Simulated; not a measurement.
# BaFeO3: parallel and opposed starts

Aim: find out whether BaFeO3 carries moments, and which collinear order costs least.

Main program and level: unnamed code; PBEsol with U = 4.5 eV on Fe d; plane-wave spin-polarised DFT, collinear, default PAW files, self-consistent single point.

The database entry behind the starting cell differs from later determinations by our own check (an axis about 1.3 % long against later determinations), so it need not match the best structure at ambient conditions.

### 1. The structure

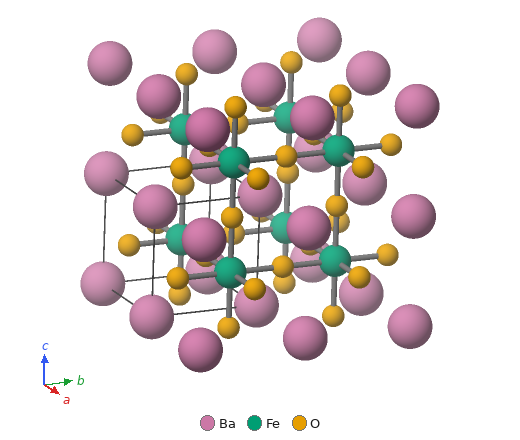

Start, viewed slightly off an axis; barium pink, iron teal, oxygen orange. 2×2×2 cells are drawn. Some periodic images of atoms are drawn too.

Coordinates:

```cif
data_structure
_symmetry_space_group_name_H-M 'Pm-3m'
_symmetry_Int_Tables_number 221
_cell_length_a 4.0200
_cell_length_b 4.0200
_cell_length_c 4.0200
_cell_angle_alpha 90.000
_cell_angle_beta 90.000
_cell_angle_gamma 90.000
_cell_volume 64.96
loop_
_atom_site_label
_atom_site_type_symbol
_atom_site_symmetry_multiplicity
_atom_site_Wyckoff_symbol
_atom_site_fract_x
_atom_site_fract_y
_atom_site_fract_z
_atom_site_occupancy
Ba1 Ba 1 a 0.00000 0.00000 0.00000 1
Fe1 Fe 1 b 0.50000 0.50000 0.50000 1
O1 O 3 c 0.50000 0.50000 0.00000 1
```

### 2. Start 1: ferro +

The first start has every moment pointing the same way.

Input file input.yaml:

```yaml
crystal:
  lattice:
    - [4.02, 0.0, 0.0]
    - [0.0, 4.02, 0.0]
    - [0.0, 0.0, 4.02]
  atoms:
    - { symbol: Ba, position: [0.0, 0.0, 0.0] }
    - { symbol: Fe, position: [0.5, 0.5, 0.5], spin: 4.0 }
    - { symbol: O, position: [0.5, 0.5, 0.0] }
    - { symbol: O, position: [0.0, 0.5, 0.5] }
    - { symbol: O, position: [0.5, 0.0, 0.5] }
magnetization:
  spin_polarized: true
kpoints:
  mp_grid: { grid: [8, 8, 8] }
hamiltonian:
  xc: pbesol
  hubbard: { sites: [{ species: Fe, l: d, u_eff: 4.5 }] }
scf:
  occupations: { method: fermi_dirac, width: 0.1 }
checkpoint:
  write: ground.run
  compress: false
  write_wavefunctions: false
  write_every: 100000
```

Launch:

```sh
dft run input.yaml --threads 8 --pin off --max-ram 15360MiB --backend cpu --events-out ev --progress --plain --runs-dir out
```

Numbers of over 12 decimals in the logs are rounded to 6 here.

Log:

```text
Ba: projections on atomic orbitals take those of the free atom [Kr 4d10] 5s2 5p6 6s2, of charge +0.00 (hamiltonian.pseudopotentials.projection_atoms); the dataset's partial waves leave at most 9.7e-6 of an orbital's norm unspanned inside its sphere
Fe: projections on atomic orbitals take those of the free atom [Ne] 3s2 3p6 3d6 4s2, of charge +0.00 (hamiltonian.pseudopotentials.projection_atoms); the dataset's partial waves leave at most 1.1e-6 of an orbital's norm unspanned inside its sphere
O: projections on atomic orbitals take those of the free atom [He] 2s2 2p4, of charge +0.00 (hamiltonian.pseudopotentials.projection_atoms); the dataset's partial waves leave at most 1.9e-8 of an orbital's norm unspanned inside its sphere
Engine: dft, x86_64-unknown-linux-gnu
Pseudopotentials: kind: paw
Pseudopotential: Ba, paw, valence charge 10, recommended cutoff 420 eV (normal), Ba.paw
Pseudopotential: Fe, paw, valence charge 16, recommended cutoff 420 eV (normal), Fe.paw
Pseudopotential: O, paw, valence charge 6, recommended cutoff 420 eV (normal), O.paw
Functional definition: PBEsol
  exchange = pbesol_x
  correlation = pbesol_c
Crystal: 5 atoms, lattice volume = 64.965 Å³
Basis set: ecut = 420 eV, 1309 PW (Γ)
Bands: 29, of which v1, the nominal top of the filled ones, is band 22 counted from 1 (21 counted from 0)
Symmetry: 48 space group operations
Space group: Pm-3m (ITA 221), of the structure as read, at distance tolerance 4.0e-5 Å
Magnetic group: BNS 221.92 (UNI 1594), of the structure as read, at distance tolerance 4.0e-5 Å
k-points: 35 of 512
Non-local potential: Ba, projectors of the file, l = 0: 3, l = 1: 2, l = 2: 2, l = 3: 2
Non-local potential: Fe, projectors of the file, l = 0: 3, l = 1: 2, l = 2: 3, l = 3: 1
Non-local potential: O, projectors of the file, l = 0: 2, l = 1: 2, l = 2: 1
PAW form: soft (Blöchl's): semilocal exchange-correlation on the pseudo side does not see the compensation charge
PAW frozen core: Ba, regenerated for the run's functional, and the local potential with it (the file was generated under x = pbe(κ = 0.804, μ = 0.219515), c = pbe(β = 0.066725))
PAW frozen core: Fe, regenerated for the run's functional, and the local potential with it (the file was generated under x = pbe(κ = 0.804, μ = 0.219515), c = pbe(β = 0.066725))
PAW frozen core: O, regenerated for the run's functional, and the local potential with it (the file was generated under x = pbe(κ = 0.804, μ = 0.219515), c = pbe(β = 0.066725))
PAW one-centre angular grid: Ba, 194 points (default); XC on 64 Gauss nodes
PAW one-centre angular grid: Fe, 590 points (default); XC on 64 Gauss nodes
PAW one-centre angular grid: O, 110 points (default); XC on 64 Gauss nodes
Initial density: superposition of atomic densities (chi_scale 0.1, normalization cell, long waves kept (reshape's long-wave potential 0.00 eV rms))
Starting moments: Σ|m| = 4 μB on 1 of 5 sites
Initial wavefunctions: pseudopotential atomic-orbital guess
Functional: x = pbesol(κ = 0.804, μ = 0.123457), c = pbesol(β = 0.046)
SCF iter   1: F=—  HF=-11994.297329 eV  |F-HF|=—  |Δ(HF+E_count)|=         —  Δρ=4.35e-2 (↑4.23e-2 ↓4.35e-2)  dr2=3.96e0  dr2_m=2.54e-1  M=4.025 μB ∫|m|=4.325 μB  β_m=1.00  ethr=3.10e-3  ⟨swp⟩=9.5  Hψ=10766  notcnv=0
preconditioner: auto → Kerker (q_TF=auto, 2.557 Å⁻¹)  [metal: Δε(μ)=0.076 eV  Ē_g=11.566 eV  σ=0.100 eV  W_gap=0.18  n_scr=18 (ndim 8)  ℏωp=26.9 eV  f_vac=0.000  D(μ)=1.02/eV (n_scr^D=6)]
spin=Collinear: Kerker preconditioning applied to the charge; magnetization (m = ρ↑ − ρ↓) channel mixes plain (no charge-response kernel on spin).
SCF iter   2: F=—  HF=-11993.921084 eV  |F-HF|=—  |Δ(HF+E_count)|=   3.76e-1  Δρ=2.51e-2 (↑2.34e-2 ↓2.51e-2)  dr2=2.28e0  dr2_m=1.07e-2  M=4.016 μB ∫|m|=4.425 μB  β_m=1.00  ethr=3.10e-3  ⟨swp⟩=2.9  Hψ=3726  notcnv=0  defer=34
SCF iter   3: F=—  HF=-11993.672698 eV  |F-HF|=—  |Δ(HF+E_count)|=   2.48e-1  Δρ=1.12e-2 (↑1.12e-2 ↓1.07e-2)  dr2=6.81e-1  dr2_m=2.04e-3  M=4.052 μB ∫|m|=4.406 μB  β_m=0.30  ethr=3.10e-3  ⟨swp⟩=4.2  Hψ=3772  notcnv=0  defer=34
SCF iter   4: F=—  HF=-11993.563608 eV  |F-HF|=—  |Δ(HF+E_count)|=   1.09e-1  Δρ=9.17e-3 (↑9.17e-3 ↓6.62e-3)  dr2=2.09e-1  dr2_m=4.17e-3  M=4.091 μB ∫|m|=4.391 μB  β_m=0.30  ethr=1.55e-3  ⟨swp⟩=4.0  Hψ=3724  notcnv=0  defer=31
SCF iter   5: F=—  HF=-11993.511554 eV  |F-HF|=—  |Δ(HF+E_count)|=   5.21e-2  Δρ=6.10e-3 (↑5.41e-3 ↓6.10e-3)  dr2=2.06e-2  dr2_m=1.07e-2  M=4.132 μB ∫|m|=4.374 μB  β_m=0.30  ethr=4.76e-4  ⟨swp⟩=3.6  Hψ=4415  notcnv=0  defer=29
SCF iter   6: F=—  HF=-11993.540611 eV  |F-HF|=—  |Δ(HF+E_count)|=   2.91e-2  Δρ=6.08e-3 (↑3.53e-3 ↓6.08e-3)  dr2=2.01e-2  dr2_m=9.33e-3  M=4.148 μB ∫|m|=4.368 μB  β_m=0.30  ethr=4.68e-5  ⟨swp⟩=2.1  Hψ=2725  notcnv=0  defer=29
SCF iter   7: F=—  HF=-11993.549829 eV  |F-HF|=—  |Δ(HF+E_count)|=   9.22e-3  Δρ=3.12e-3 (↑3.12e-3 ↓2.41e-3)  dr2=8.09e-4  dr2_m=3.97e-3  M=4.145 μB ∫|m|=4.373 μB  β_m=1.00  ethr=4.57e-5  ⟨swp⟩=2.2  Hψ=3037  notcnv=0  defer=29
SCF iter   8: F=—  HF=-11993.558754 eV  |F-HF|=—  |Δ(HF+E_count)|=   8.92e-3  Δρ=1.21e-3 (↑1.21e-3 ↓1.16e-3)  dr2=3.64e-4  dr2_m=6.43e-4  M=4.171 μB ∫|m|=4.377 μB  β_m=0.30  ethr=1.84e-6  ⟨swp⟩=2.6  Hψ=3775  notcnv=0  defer=29
SCF iter   9: F=—  HF=-11993.562153 eV  |F-HF|=—  |Δ(HF+E_count)|=   3.40e-3  Δρ=1.20e-3 (↑1.20e-3 ↓8.97e-4)  dr2=1.58e-3  dr2_m=2.74e-4  M=4.171 μB ∫|m|=4.381 μB  β_m=1.00  ethr=8.26e-7  ⟨swp⟩=2.3  Hψ=3735  notcnv=0  defer=28
SCF iter  10: F=—  HF=-11993.563164 eV  |F-HF|=—  |Δ(HF+E_count)|=   1.01e-3  Δρ=6.48e-4 (↑6.48e-4 ↓4.13e-4)  dr2=1.63e-4  dr2_m=1.37e-4  M=4.182 μB ∫|m|=4.383 μB  β_m=0.30  ethr=8.26e-7  ⟨swp⟩=2.3  Hψ=3198  notcnv=0  defer=28
SCF iter  11: F=—  HF=-11993.563818 eV  |F-HF|=—  |Δ(HF+E_count)|=   6.54e-4  Δρ=5.74e-4 (↑5.41e-4 ↓5.74e-4)  dr2=3.65e-6  dr2_m=1.84e-4  M=4.187 μB ∫|m|=4.384 μB  β_m=0.30  ethr=3.71e-7  ⟨swp⟩=1.9  Hψ=2638  notcnv=0  defer=28
SCF iter  12: F=—  HF=-11993.564197 eV  |F-HF|=—  |Δ(HF+E_count)|=   3.79e-4  Δρ=5.67e-4 (↑5.01e-4 ↓5.67e-4)  dr2=8.41e-6  dr2_m=1.68e-4  M=4.190 μB ∫|m|=4.384 μB  β_m=0.30  ethr=8.31e-9  ⟨swp⟩=2.8  Hψ=3694  notcnv=0  defer=28
SCF iter  13: F=—  HF=-11993.564412 eV  |F-HF|=—  |Δ(HF+E_count)|=   2.15e-4  Δρ=5.43e-4 (↑4.59e-4 ↓5.43e-4)  dr2=1.30e-5  dr2_m=1.47e-4  M=4.193 μB ∫|m|=4.385 μB  β_m=0.30  ethr=8.31e-9  ⟨swp⟩=2.2  Hψ=3567  notcnv=0  defer=28
SCF iter  14: F=—  HF=-11993.564536 eV  |F-HF|=—  |Δ(HF+E_count)|=   1.25e-4  Δρ=5.11e-4 (↑4.10e-4 ↓5.11e-4)  dr2=1.76e-5  dr2_m=1.24e-4  M=4.195 μB ∫|m|=4.386 μB  β_m=0.30  ethr=8.31e-9  ⟨swp⟩=2.1  Hψ=3576  notcnv=0  defer=28
Mixer restart at iter 14: flushing history
spin-set hold released at iteration 14 (settled: charge residual and site-moment steps within their bounds): the magnetisation degrees of freedom join the quasi-Newton model from the next iteration; the mixer history was flushed
SCF iter  15: F=—  HF=-11993.564610 eV  |F-HF|=—  |Δ(HF+E_count)|=   7.38e-5  Δρ=4.28e-4 (↑3.80e-4 ↓4.28e-4)  dr2=7.83e-6  dr2_m=9.59e-5  M=4.197 μB ∫|m|=4.386 μB  β_m=0.52  ethr=8.31e-9  ⟨swp⟩=2.0  Hψ=3191  notcnv=0  defer=28
SCF iter  16: F=—  HF=-11993.564736 eV  |F-HF|=—  |Δ(HF+E_count)|=   1.26e-4  Δρ=3.05e-4 (↑1.62e-4 ↓3.05e-4)  dr2=3.58e-5  dr2_m=2.79e-5  M=4.204 μB ∫|m|=4.388 μB  β_m=0.66  ethr=8.31e-9  ⟨swp⟩=3.0  Hψ=4207  notcnv=0  defer=28
SCF iter  17: F=—  HF=-11993.564745 eV  |F-HF|=—  |Δ(HF+E_count)|=   8.53e-6  Δρ=9.07e-5 (↑9.07e-5 ↓8.36e-5)  dr2=1.08e-5  dr2_m=7.14e-7  M=4.207 μB ∫|m|=4.390 μB  β_m=0.70  ethr=8.31e-9  ⟨swp⟩=2.6  Hψ=4097  notcnv=0  defer=28
SCF iter  18: F=—  HF=-11993.564746 eV  |F-HF|=—  |Δ(HF+E_count)|=   1.12e-6  Δρ=3.24e-5 (↑2.61e-5 ↓3.24e-5)  dr2=1.27e-6  dr2_m=1.12e-7  M=4.208 μB ∫|m|=4.390 μB  β_m=0.85  ethr=8.31e-9  ⟨swp⟩=2.0  Hψ=3354  notcnv=0  defer=28
SCF iter  19: F=-11993.564746 eV  HF=-11993.564746 eV  |F-HF|=5.63e-8  |Δ(HF+E_count)|=  4.20e-10  Δρ=8.49e-6 (↑4.74e-6 ↓8.49e-6)  dr2=7.60e-8  dr2_m=6.44e-9  M=4.208 μB ∫|m|=4.390 μB  ethr=2.27e-10  ⟨swp⟩=2.3  Hψ=6276  notcnv=0
SCF 1 converged in 19 iterations: F = -11993.564746 eV  dr2 = 7.60e-8
  greatest PAW one-centre occupation: 1.001 electrons in one spin orbital (limit 2), on the Fe atom at site 1 (counted from 0), in its partial waves of l = 1
SCF converged after 19 iterations
Magnetization: 4.2081 μB (24.1040 up, 19.8960 down)
Absolute magnetization: 4.4031 μB (∫|ρ↑−ρ↓|, with the PAW one-centre terms)
Spin contamination: 0.2565 ħ² per cell (⟨S²⟩ above its minimum at these occupations)
Per-site moments (μB) at R_I (Å): [(0.00722083, 1.172560), (3.637255, 0.829125), (0.067655, 0.829125), (0.067655, 0.829125), (0.067655, 0.829125)]
Free energy (F): -11993.564746 eV
Harris-Foulkes:  -11993.564746 eV  (|F-HF|=5.63e-8)
Internal energy: -11993.502823 eV  (E = F + TS)
E sigma→0 (E₀):  -11993.533785 eV
Entropy (-TS):   -0.061922 eV (-12.384 meV/atom)
Fermi energy:    9.765711 eV
--- Per-component energies (eV) ---
  E_band       = -350.469577
  E_kinetic    = 1025.103929
  E_local      = -4206.677570  (includes V_loc(G=0)·N_el)
  E_nonlocal   = 424.918476
  E_hartree    = 1706.260811
  E_xc         = -500.222287
  E_vxc        = -564.427723  (∫ρ·V_xc dr)
  E_hubbard    = 2.142584  (on-site DFT+U / exact-exchange correction)
  E_vhub       = -8.886850  (the Hubbard potential's part of the band-sum identity)
  E_paw        = -6928.099912  (= ΣΔE_a)
  E_vpaw       = -433.036791  (= ΣTr[D̂ρ^β])
  E_aug_tail   = 0.007662  (compensation charges beyond the density's cutoff)
  E_ewald      = -3517.373015
  E_core_change = 0.436499  (= ΣΔE_core)
  E_smearing   = -0.061922  (= −TS)
  E_closure    = -0.000000  (closes the sum)
  Σ components = -11993.564746   (vs F -11993.564746, Δ=0.00e0)
Occupation matrices written to <dir>
```

It took 3.7 s on 8 threads of Intel Xeon at 2.70GHz, shared host; peak memory 0.55 GiB; 20 s of CPU time.

Site moment by atom:

```
atom  site moment (μB)
 Ba1              0.01
 Fe2              3.64
  O3              0.07
  O4              0.07
  O5              0.07
```

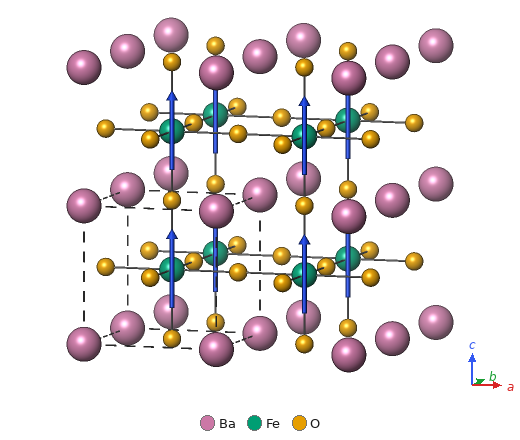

Site moment as arrows, the longest 3.64 μB. Up and down stand for the sign. Arrows give size and sign along the axis of quantisation, drawn up and down the page. 2×2×2 cells are drawn. Some periodic images of atoms are drawn too.

The run ends ferromagnetic, with moments up to 3.64 μB.

### 3. Order 2, typed as antiferro q=(0,1/2,1/2) +−

Wavevectors q are in fractions of the reciprocal vectors of the first cell as typed.

Opposed moments come next; the k mesh has the same density, so that energies compare.

To compare like with like, the orbital state of the lowest run so far is carried over.

The cell is doubled to 10 atoms to hold this order.

Input file input.yaml:

```yaml
crystal:
  lattice:
    - [4.02, 0.0, 0.0]
    - [0.0, 8.04, 0.0]
    - [0.0, 4.02, 4.02]
  atoms:
    - { symbol: Ba, position: [0.0, 0.0, 0.0] }
    - { symbol: Ba, position: [0.0, 0.5, 0.0] }
    - { symbol: Fe, position: [0.5, 0.0, 0.5], spin: 4.0 }
    - { symbol: Fe, position: [0.5, 0.5, 0.5], spin: -4.0 }
    - { symbol: O, position: [0.5, 0.25, 0.0] }
    - { symbol: O, position: [0.5, 0.75, 0.0] }
    - { symbol: O, position: [0.0, 0.0, 0.5] }
    - { symbol: O, position: [0.0, 0.5, 0.5] }
    - { symbol: O, position: [0.5, 0.75, 0.5] }
    - { symbol: O, position: [0.5, 0.25, 0.5] }
magnetization:
  spin_polarized: true
kpoints:
  mp_grid: { grid: [8, 4, 8] }
hamiltonian:
  xc: pbesol
  hubbard:
    occupation_matrices:
      a1_more:
        matrix:
          - [0.9203, 0.0, 0.0, 0.0, 0.0]
          - [0.0, 0.9976, 0.0, 0.0, 0.0]
          - [0.0, 0.0, 0.9976, 0.0, 0.0]
          - [0.0, 0.0, 0.0, 0.9203, 0.0]
          - [0.0, 0.0, 0.0, 0.0, 0.9976]
      a1_less:
        matrix:
          - [0.2691, 0.0, 0.0, 0.0, 0.0]
          - [0.0, 0.1609, 0.0, 0.0, 0.0]
          - [0.0, 0.0, 0.1609, 0.0, 0.0]
          - [0.0, 0.0, 0.0, 0.2691, 0.0]
          - [0.0, 0.0, 0.0, 0.0, 0.1609]
    sites:
      - { site: 2, l: d, u_eff: 4.5, starting_ns: [{ spin: up, occupation_matrix: a1_more }, { spin: down, occupation_matrix: a1_less }] }
      - { site: 3, l: d, u_eff: 4.5, starting_ns: [{ spin: up, occupation_matrix: a1_less }, { spin: down, occupation_matrix: a1_more }] }
scf:
  occupations: { method: fermi_dirac, width: 0.1 }
  lower_state_search: "off"
checkpoint:
  write: ground.run
  compress: false
  write_wavefunctions: false
  write_every: 100000
```

Log:

```text
[...]
Crystal: 10 atoms, lattice volume = 129.930 Å³
Basis set: ecut = 420 eV, 2569 PW (Γ)
Bands: 58, of which v1, the nominal top of the filled ones, is band 44 counted from 1 (43 counted from 0)
Symmetry: 16 space group operations
[...]
k-points: 45 of 256
[...]
Starting moments: Σ|m| = 8 μB on 2 of 10 sites
Starting magnetic order: antiferromagnet; a translation exchanges its spin sublattices: spin-degenerate at every k-point
[...]
SCF iter   1: F=—  HF=-23988.434420 eV  |F-HF|=—  |Δ(HF+E_count)|=         —  Δρ=4.21e-2 (↑4.21e-2 ↓4.21e-2)  dr2=7.92e0  dr2_m=3.47e-1  M=0.000 μB ∫|m|=8.083 μB  β_m=1.00  ethr=3.10e-3  ⟨swp⟩=7.8  Hψ=11451  notcnv=0  defer=82
[...]
SCF iter  11: F=—  HF=-23986.929720 eV  |F-HF|=—  |Δ(HF+E_count)|=   1.24e-3  Δρ=1.55e-4 (↑1.55e-4 ↓1.55e-4)  dr2=5.28e-5  dr2_m=1.66e-5  M=0.000 μB ∫|m|=8.343 μB  β_m=0.30  ethr=2.51e-7  ⟨swp⟩=2.0  Hψ=2508  notcnv=0  defer=173
[...]
spin-set hold released at iteration 11 (site moments contracting): the magnetisation degrees of freedom join the quasi-Newton model from the next iteration; the mixer history was flushed
SCF iter  12: F=—  HF=-23986.930369 eV  |F-HF|=—  |Δ(HF+E_count)|=   6.48e-4  Δρ=1.43e-4 (↑1.43e-4 ↓1.43e-4)  dr2=1.31e-5  dr2_m=1.95e-5  M=0.000 μB ∫|m|=8.343 μB  β_m=0.65  ethr=5.99e-8  ⟨swp⟩=2.2  Hψ=4202  notcnv=0  defer=173
[...]
SCF iter  20: F=-23986.931107 eV  HF=-23986.931107 eV  |F-HF|=5.10e-9  |Δ(HF+E_count)|=   1.37e-7  Δρ=1.18e-6 (↑1.18e-6 ↓1.18e-6)  dr2=6.20e-9  dr2_m=1.83e-11  M=0.000 μB ∫|m|=8.343 μB  ethr=4.73e-11  ⟨swp⟩=2.0  Hψ=7490  notcnv=0
SCF 1 converged in 20 iterations: F = -23986.931107 eV  dr2 = 6.20e-9
[...]
SCF converged after 20 iterations
an eigenvalue changed by more than its tolerance at an iteration that met the thresholds in force, so the SCF went on 2 times, its first undamped step at iteration 18: the last check found none over its tolerance
Magnetization: 0.0000 μB (44.0000 up, 44.0000 down)
Absolute magnetization: 8.3583 μB (∫|ρ↑−ρ↓|, with the PAW one-centre terms)
[...]
Per-site moments (μB) at R_I (Å): [(3.5273551742906534e-16, 1.172560), (-4.0632534316432175e-16, 1.172560), (3.616897, 0.829125), (-3.616897, 0.829125), (2.696395614527426e-16, 0.829125), (-2.6185132505131684e-16, 0.829125), (0.082654, 0.829125), (-0.082654, 0.829125), (3.275664101632629e-16, 0.829125), (9.555237116821473e-17, 0.829125)]
Free energy (F): -23986.931107 eV
[...]
Internal energy: -23986.751180 eV  (E = F + TS)
E sigma→0 (E₀):  -23986.841144 eV
Entropy (-TS):   -0.179927 eV (-17.993 meV/atom)
Fermi energy:    9.665728 eV
[...]
--- Specified on-site occupations, and those of the state reported ---
  electrons in the specified blocks: 11.7086 specified, 11.7611 found
  site 3 (l=d) ↑: largest change of an orbital's occupation 0.0624; electrons 1.0209 specified, 1.0356 found; spectral distance 0.0726
  site 2 (l=d) ↓: largest change of an orbital's occupation 0.0624; electrons 1.0209 specified, 1.0356 found; spectral distance 0.0726
[...]
Occupation matrices written to <dir>
```

Elapsed: 11 s, on 8 threads; peak memory 1.1 GiB; 72 s of CPU time.

Site moment by atom:

```
atom  site moment (μB)
 Ba1              0.00
 Ba2              0.00
 Fe3              3.62
 Fe4             -3.62
  O5              0.00
  O6              0.00
  O7              0.08
  O8             -0.08
  O9              0.00
 O10              0.00
```

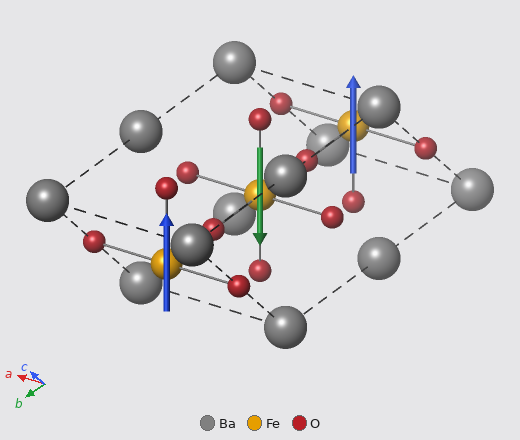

Site moment as arrows, the longest 3.62 μB. Up and down stand for the sign. Arrows give size and sign along the axis of quantisation, drawn up and down the page. The two directions have two colours. Some periodic images of atoms are drawn too.

The run ends antiferromagnetic, with moments up to 3.62 μB, 19.8 meV an atom above the first run in free energy.

(Continued in part 2 of 2.)

[Logs and program files are shortened in this print: banners, set-up blocks, solver, clock and traceback lines can be left out without a mark of their own.]

[Logs are printed without paths, hosts, clocks, repeated set-up lines and the standing remarks that a program may print on its own settings, such as how far it seeks lower states.]

[Hosts, paths, dates, database ids (printed as entryN), source tags and the programs' standing remarks are cut or masked in the printed files.]

[Where a cell is said to come from a database of computed structures, the database is the Materials Project.]
